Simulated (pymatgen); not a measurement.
# LiNH₂: powder lines when the lattice is scaled

LiNH₂, tetragonal, space group I4̄ (No. 82); a = 5.037 Å and c = 10.280 Å. Kinematic patterns for Cu Kα₁ radiation (1.5406 Å), computed for this cell and for copies with all axes scaled by +1.0 % and +2.0 %.

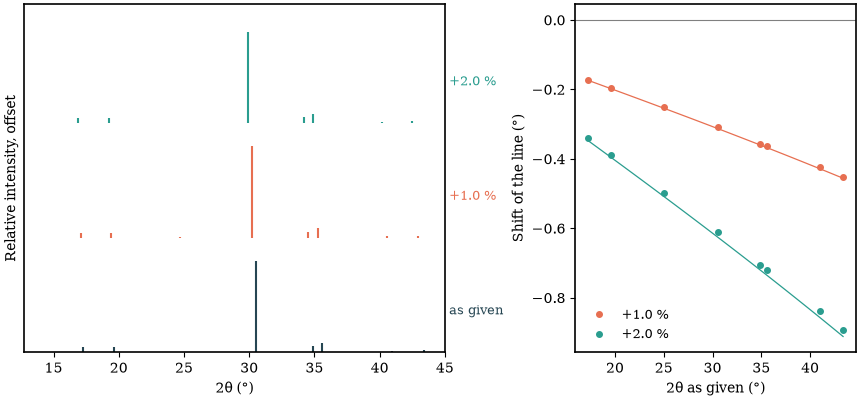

When every axis grows by 2.0 %, (002) at 17.24° moves by −0.34° and (114) at 43.38° by −0.89°. Differentiating Bragg's law gives Δ(2θ) = −2 tan θ · Δd/d (the curves on the right), so the same strain shifts lines at high angles most. That's why lattice constants are best taken from them.

Measured cost of the runs behind these results (pymatgen, X-ray powder pattern, LiH2N): 3 runs, 2 to 2.1 s each, on 1 thread of Arm Neoverse N1, shared host.
